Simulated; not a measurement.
Run report: Fe3N, single-point calculation

- system: Fe3N (P6₃22, 8 atoms in the cell)
- method: DFT PBE, scalar-relativistic, plane waves, PAW, spin-polarised

The structure derives from an entry of the Crystallography Open Database. Figures and captions count atoms from 1; the log counts them from 0 in places.

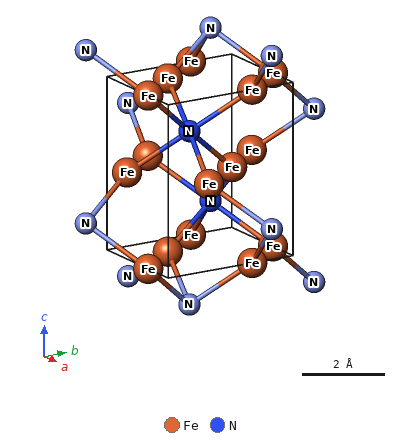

Fig. 1: The structure as given in the input (ball-and-stick view of the cell of the calculation, seen slightly off an axis; neighbours outside the cell are drawn fainter). Near neighbours in the crystal (not all of them lie inside the picture): Fe has 2 N at 1.90 Å; N has 6 Fe at 1.90 Å.

## The input
```yaml
crystal:
  lattice:
    - [4.6499756858, 0.0, 0.0]
    - [-2.3249878429, 4.0269970708, 0.0]
    - [0.0, 0.0, 4.304957484]
  atoms:
    - { symbol: Fe, position: [0.0, 0.6729154623, 0.0], spin: 2.14 }
    - { symbol: Fe, position: [0.3270845377, 0.3270845377, 0.0], spin: 2.14 }
    - { symbol: Fe, position: [0.6729154623, 0.0, 0.0], spin: 2.14 }
    - { symbol: Fe, position: [0.3270845377, 0.0, 0.5], spin: 2.14 }
    - { symbol: Fe, position: [0.6729154623, 0.6729154623, 0.5], spin: 2.14 }
    - { symbol: Fe, position: [0.0, 0.3270845377, 0.5], spin: 2.14 }
    - { symbol: "N", position: [0.3333333333, 0.6666666667, 0.25] }
    - { symbol: "N", position: [0.6666666667, 0.3333333333, 0.75] }
basis:
  ecutwfc: 420
  ecutrho_ratio: 4
kpoints:
  mp_grid: { grid: [8, 8, 8] }
hamiltonian:
  xc: pbe
scf:
  occupations: { method: fermi_dirac, width: 0.05 }
  lower_state_search: "off"
output:
  forces: true
  stress: true
  eigenvalues: true
  populations: true
  eigenstates:
    nscf_kmesh: { grid: [14, 14, 12] }
    top_band: c60
    magnetocrystalline_anisotropy: {}
magnetization:
  spin_polarized: true
checkpoint:
  read: start.run
  write: ck
  compress: false
  write_wavefunctions: false
  write_every: 100000
```

Run as:
```bash
dft run input.yaml --threads 4 --pin off --max-ram 10240MiB --backend cpu --events-out ev --progress --plain --runs-dir out
```

## The program's output
```
Warning: checkpoint.read: spin seed differs: saved 9db1661b79ad…, current 48277efedadd…; the loaded state replaces the seed-built initial guess (but the starting_ns of a DFT+U solve that opens without the state's occupation matrices), so the run may converge into the producing seed's basin, or, where the symmetry group that follows from this deck's starting moments and starting_ns does not hold the saved magnetisation, lose that magnetisation at its first build. Where atoms have moved since the state was saved, this difference can also decide whether moments are moved with them. A self-consistent run of this deck without the state starts from its starting moments and, under a DFT+U term, its starting_ns
Engine: dft, x86_64-unknown-linux-gnu
Pseudopotentials: kind: paw
Pseudopotential: Fe, paw, valence charge 16, recommended cutoff 420 eV (normal), Fe.paw
Pseudopotential: N, paw, valence charge 5, recommended cutoff 420 eV (normal), N.paw
Functional definition: PBE
  parameter kappa = 0.804
  parameter beta = 0.06672455060314922
  exchange = pbe_x(kappa = kappa, mu = beta*pi^2/3)
  correlation = pbe_c(beta = beta)
Crystal: 8 atoms, lattice volume = 80.612 Å³
Basis set: ecut = 420 eV, 1605 PW (Γ), exchange–correlation on 64×64×60 points (8 copies of the dense FFT grid, shifted against one another)
Bands: 72, of which v1, the nominal top of the filled ones, is band 53 counted from 1 (52 counted from 0)
Symmetry: 12 space group operations
Space group: P6322 (ITA 182), of the structure as read, at distance tolerance 4.3e-5 Å
Magnetic group: BNS 182.179 (UNI 1409), of the structure as read, at distance tolerance 4.3e-5 Å
k-points: 50 of 512 (time reversal used)
Non-local potential: Fe, projectors of the file, l = 0: 3, l = 1: 2, l = 2: 3, l = 3: 1
Non-local potential: N, projectors of the file, l = 0: 2, l = 1: 2, l = 2: 1
PAW form: soft (Blöchl's): semilocal exchange-correlation on the pseudo side does not see the compensation charge
PAW one-centre angular grid: Fe, 590 points (default); XC on 64 Gauss nodes
PAW one-centre angular grid: N, 110 points (default); XC on 64 Gauss nodes
Initial density: read from a saved state, or passed on in memory by an earlier SCF of this step, an earlier step, the calling program or the single point that the run made first
Starting moments: Σ|m| = 12.84 μB on 6 of 8 sites; this step starts from the density that it was given
Initial wavefunctions: pseudopotential atomic-orbital guess
Functional: x = pbe(κ = 0.804, μ = 0.2195149727645171), c = pbe(β = 0.06672455060314922)
iter 1 solved again at ethr=7.00e-8 eV; its pass at ethr=3.10e-3 eV (dr2=7.42e-5 eV) is discarded
SCF iter   1: F=—  HF=-27651.474168 eV  |F-HF|=—  |Δ(HF+E_count)|=         —  Δρ=6.44e-4 (↑5.93e-4 ↓6.44e-4)  dr2=8.89e-6  dr2_m=2.74e-4  M=12.228 μB ∫|m|=13.065 μB  β_m=0.30  ethr=7.00e-8  ⟨swp⟩=3.1  Hψ=43990  notcnv=0
preconditioner: auto → Kerker (q_TF=auto, 2.856 Å⁻¹)  [metal: Δε(μ)=0.004 eV  Ē_g=8.407 eV  σ=0.050 eV  W_gap=0.02  n_scr=26 (ndim 8)  ℏωp=31.5 eV  f_vac=0.000  D(μ)=5.65/eV (n_scr^D=70)]
spin=Collinear: Kerker preconditioning applied to the charge; magnetization (m = ρ↑ − ρ↓) channel mixes plain (no charge-response kernel on spin).
SCF iter   2: F=—  HF=-27651.474195 eV  |F-HF|=—  |Δ(HF+E_count)|=   2.76e-5  Δρ=5.10e-4 (↑4.89e-4 ↓5.10e-4)  dr2=4.48e-6  dr2_m=1.79e-4  M=12.225 μB ∫|m|=13.062 μB  β_m=0.52  ethr=8.39e-9  ⟨swp⟩=1.7  Hψ=8793  notcnv=0
SCF iter   3: F=—  HF=-27651.474245 eV  |F-HF|=—  |Δ(HF+E_count)|=   4.95e-5  Δρ=1.48e-4 (↑6.92e-5 ↓1.48e-4)  dr2=5.20e-6  dr2_m=8.23e-6  M=12.216 μB ∫|m|=13.051 μB  β_m=0.54  ethr=4.22e-9  ⟨swp⟩=2.5  Hψ=12919  notcnv=0
SCF iter   4: F=—  HF=-27651.474246 eV  |F-HF|=—  |Δ(HF+E_count)|=   1.03e-6  Δρ=2.43e-5 (↑2.43e-5 ↓1.76e-5)  dr2=1.79e-7  dr2_m=2.07e-7  M=12.213 μB ∫|m|=13.048 μB  β_m=0.70  ethr=4.22e-9  ⟨swp⟩=3.0  Hψ=12132  notcnv=0
SCF iter   5: F=-27651.474246 eV  HF=-27651.474246 eV  |F-HF|=4.61e-8  |Δ(HF+E_count)|=   1.96e-7  Δρ=9.54e-6 (↑8.28e-6 ↓9.54e-6)  dr2=1.58e-8  dr2_m=4.59e-8  M=12.213 μB ∫|m|=13.047 μB  ethr=9.43e-11  ⟨swp⟩=4.8  Hψ=25513  notcnv=0
SCF 1 converged in 5 iterations: F = -27651.474246 eV  dr2 = 1.58e-8
  greatest PAW one-centre occupation: 1.002 electrons in one spin orbital (limit 2), on the Fe atom at site 5 (counted from 0), in its partial waves of l = 1
NSCF: frozen V_eff on 168 k-points
Magnetocrystalline anisotropy: 0 of 168 k-points coupled
Magnetocrystalline anisotropy: 55 of 168 k-points coupled
Magnetocrystalline anisotropy: 110 of 168 k-points coupled
Magnetocrystalline anisotropy: 165 of 168 k-points coupled
Magnetocrystalline anisotropy: 168 of 168 k-points coupled
SCF converged after 5 iterations
Magnetization: 12.2132 μB (59.1066 up, 46.8934 down)
Absolute magnetization: 13.0476 μB (∫|ρ↑−ρ↓|, with the PAW one-centre terms)
Spin contamination: 0.1704 ħ² per cell (⟨S²⟩ above its minimum at these occupations)
Per-site moments (μB) at R_I (Å): [(1.9345454264917643, 0.7833860554530766), (1.9345454264917632, 0.7833860554530768), (1.9345454264917645, 0.7833860554530766), (1.9345454264917639, 0.7833860554530766), (1.9345454264917634, 0.7833860554530768), (1.934545426491765, 0.7833860554530767), (-0.061191454506678844, 0.7833860554530766), (-0.061191454506678934, 0.7833860554530766)]
Free energy (F): -27651.474246 eV
Harris-Foulkes:  -27651.474246 eV  (|F-HF|=4.61e-8)
Internal energy: -27651.426212 eV  (E = F + TS)
E sigma→0 (E₀):  -27651.450229 eV
Entropy (-TS):   -0.048034 eV (-6.004 meV/atom)
Fermi energy:    18.029943 eV
--- Per-component energies (eV) ---
  E_band       = -1299.065180
  E_kinetic    = 2365.731527
  E_local      = -13258.249009  (includes V_loc(G=0)·N_el)
  E_nonlocal   = 1406.008441
  E_hartree    = 5538.715686
  E_xc         = -826.804000
  E_vxc        = -1063.041955  (∫ρ·V_xc dr)
  E_paw        = -8450.737781  (= ΣΔE_a)
  E_vpaw       = -1826.951208  (= ΣTr[D̂ρ^β])
  E_aug_tail   = 0.005509  (compensation charges beyond the density's cutoff)
  E_ewald      = -14426.096584
  E_smearing   = -0.048034  (= −TS)
  E_closure    = 0.000000  (closes the sum)
  Σ components = -27651.474246   (vs F -27651.474246, Δ=0.00e0)
--- Forces (eV/Å), atoms counted from 1 ---
  atom   1  Fe     0.00036428    -0.00063095    -0.00000000
  atom   2  Fe     0.00036428     0.00063095    -0.00000000
  atom   3  Fe    -0.00072856     0.00000000     0.00000000
  atom   4  Fe     0.00072856     0.00000000     0.00000000
  atom   5  Fe    -0.00036428    -0.00063095    -0.00000000
  atom   6  Fe    -0.00036428     0.00063095     0.00000000
  atom   7  N      0.00000000    -0.00000000     0.00000000
  atom   8  N      0.00000000     0.00000000     0.00000000
  max |Σ_I F_I| component: 2.31e-17 eV/Å
--- Stress (GPa, compression-positive) ---
       -0.145979      -0.000000       0.000000
        0.000000      -0.145979      -0.000000
       -0.000000       0.000000       0.006013
  P = ⅓ Tr σ = -0.0953 GPa (-0.953 kbar)
--- Band table (eV; the first three rows and the last of 100) ---
  k-point 0 ↑: bands = ["-70.4333", "-70.3930", "-70.3885", "-70.3885", "-70.3859", "-70.3859", "-36.7735", "-36.6459", "-36.6459", "-36.6326", "-36.6326", "-36.6038", "-36.4873", "-36.4442", "-36.4098", "-36.3943", "-36.3943", "-36.3837", "-36.3837", "-36.3208", "-36.3208", "-36.2905", "-36.2905", "-36.2704", "0.3655", "1.5861", "9.9093", "10.6122", "10.6122", "10.8951", "10.8951", "11.5725", "11.9131", "13.9504", "14.1161", "14.1161", "14.2894", "14.5641", "14.5641", "15.0058", "15.2751", "15.3384", "15.3384", "15.5038", "15.5038", "15.6213", "15.8142", "15.8142", "15.9688", "15.9688", "16.5496", "16.6444", "16.6444", "16.8817", "16.9550", "16.9550", "17.7352", "17.7352", "18.4490", "18.8850", "18.9311", "18.9311", "19.4007", "19.6093", "23.6136", "23.8030", "23.8030", "25.3756", "25.9477", "25.9477", "28.3097", "29.2608"]
  k-point 1 ↑: bands = ["-70.4318", "-70.3945", "-70.3886", "-70.3882", "-70.3862", "-70.3858", "-36.7663", "-36.6714", "-36.6596", "-36.6199", "-36.6095", "-36.6070", "-36.4843", "-36.4386", "-36.4152", "-36.4127", "-36.4067", "-36.3772", "-36.3643", "-36.3209", "-36.3131", "-36.2922", "-36.2878", "-36.2780", "0.4149", "1.5440", "9.9178", "10.3750", "10.6173", "10.8706", "11.1557", "11.2274", "12.2979", "13.9908", "14.0764", "14.2664", "14.3333", "14.5685", "14.5963", "14.9809", "15.2427", "15.2531", "15.3027", "15.3228", "15.5220", "15.5656", "15.9021", "15.9190", "15.9213", "16.1791", "16.5110", "16.5601", "16.7017", "16.7483", "16.9355", "16.9503", "17.5809", "17.8804", "18.5399", "18.5812", "18.5869", "19.2809", "19.3589", "20.0101", "23.1693", "23.8168", "24.1836", "25.1478", "25.1750", "26.1959", "28.5281", "28.5372"]
  k-point 2 ↑: bands = ["-70.4274", "-70.3989", "-70.3885", "-70.3877", "-70.3867", "-70.3859", "-36.7461", "-36.6926", "-36.6838", "-36.6260", "-36.5973", "-36.5870", "-36.4760", "-36.4342", "-36.4281", "-36.4239", "-36.4192", "-36.3659", "-36.3530", "-36.3161", "-36.2997", "-36.2991", "-36.2941", "-36.2831", "0.5544", "1.4214", "9.9529", "10.1949", "10.3701", "10.8104", "11.1087", "11.3456", "12.8374", "14.0900", "14.1518", "14.4522", "14.4931", "14.6173", "14.6210", "14.9305", "15.1253", "15.1539", "15.1810", "15.2289", "15.2660", "15.4927", "15.9916", "16.1027", "16.1253", "16.3305", "16.4355", "16.4530", "16.4896", "16.7143", "16.8624", "16.9220", "17.3710", "18.0919", "18.1406", "18.4042", "18.8444", "19.3037", "19.5600", "20.3904", "22.4865", "24.1397", "24.3284", "24.3608", "25.0904", "25.7643", "28.0301", "28.0711"]
  k-point 49 ↓: bands = ["-67.9528", "-67.9528", "-67.9506", "-67.9506", "-67.9473", "-67.9473", "-34.5228", "-34.5228", "-34.4019", "-34.4019", "-34.3847", "-34.3847", "-34.0275", "-34.0275", "-33.9690", "-33.9690", "-33.9283", "-33.9283", "-33.8681", "-33.8681", "-33.8110", "-33.8110", "-33.7925", "-33.7925", "1.0820", "1.0820", "10.3451", "10.3451", "10.8212", "10.8212", "11.5901", "11.5901", "14.9828", "14.9828", "15.0924", "15.0924", "15.9719", "15.9719", "16.0648", "16.0648", "16.3633", "16.3633", "17.4343", "17.4343", "17.6937", "17.6937", "17.9569", "17.9569", "18.4090", "18.4090", "18.6468", "18.6468", "18.7943", "18.7943", "19.1825", "19.1825", "19.2799", "19.2799", "19.4151", "19.4151", "20.9623", "20.9623", "22.0093", "22.0093", "22.8720", "22.8720", "24.5880", "24.5880", "28.5113", "28.5113", "29.5499", "29.5499"]
--- Löwdin populations: 8 sites ---
  site symbol       q [e]    m [muB]
     0     Fe     15.5877     2.0866
     1     Fe     15.5877     2.0866
     2     Fe     15.5877     2.0866
     3     Fe     15.5877     2.0866
     4     Fe     15.5877     2.0866
     5     Fe     15.5877     2.0866
     6      N      5.6674    -0.0385
     7      N      5.6674    -0.0385
  spilling = 0.010746 (of n_electrons = 106.000000)
```

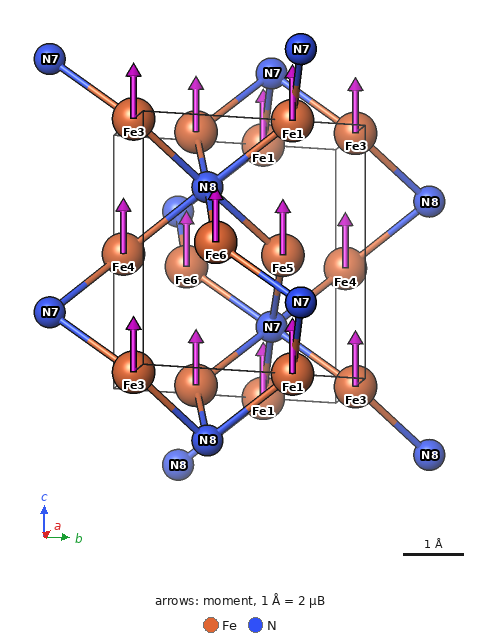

Fig. 2: Magnetic moments of the sites as pink arrows (ball-and-stick view of the cell of the calculation, seen at an oblique angle; bonded neighbours outside the cell are drawn too; atoms are numbered from 1 in the order of the input); small moments hardly show. The run is collinear, so the axis drawn is arbitrary. Site moments: all 6 Fe atoms (1.93 μB); N7, N8 (−0.06 μB). They are counted near the atoms and needn't add up to the moment of the cell.

## Summary

- outcome: converged
- space group (tolerance 0.01 Å): P6₃22 (182)
- electrons treated: 106
- free energy: −27651.4742 eV
- Fermi energy: 18.030 eV
- gap on the k-point mesh: none (metallic)
- net moment of the cell: 12.21 μB
- integrated absolute moment: 13.05 μB
- pressure: −0.10 GPa
- largest force (length of the vector): 0.001 eV/Å
- hardware: 4 threads of Intel Xeon @ 2.10GHz (Emerald Rapids), 189 GiB of memory available, shared host
- wall time: 4.7 min (CPU time 17 min)
- peak memory: 1.8 GiB

## Remarks

The program warns: the state was not tested for a lower one.
